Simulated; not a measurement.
# Phonon dispersion of AgBr

AgBr (space group Fm3̄m, No. 225); a = 5.995 Å. Frequencies computed with RPBE from force constants that density-functional perturbation theory gave on 4 × 4 × 4 wavevectors (a plane-wave cutoff of 420 eV and 8 × 8 × 8 k-points), at the computed lattice constants.

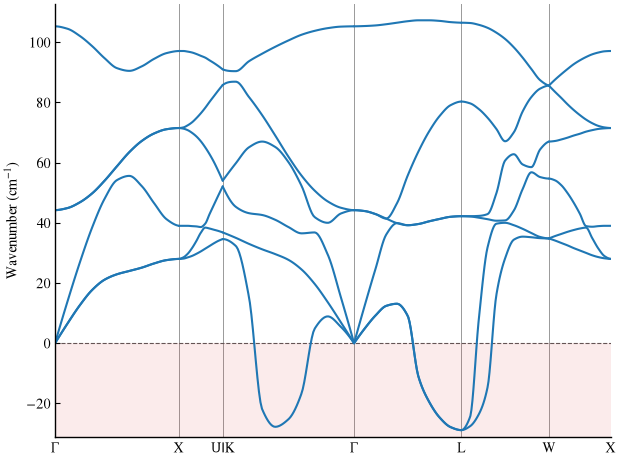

What lies below zero in the plot are imaginary frequencies. Two branches dip below zero; the softest mode has 28.9i cm⁻¹, at L. A static lattice of this kind isn't a minimum of the energy with RPBE: displacing the atoms along the softest mode lowers it. In it Br has 100 % of the kinetic energy. Interpolated over the whole Brillouin zone, roughly 4 % of the modes are imaginary.

Run time: 50 s on 8 threads of Arm Neoverse V2, shared host (DFPT phonons, RPBE, AgBr, 2 atoms, k-mesh 8×8×8, cutoff 420 eV, q-mesh 4×4×4).
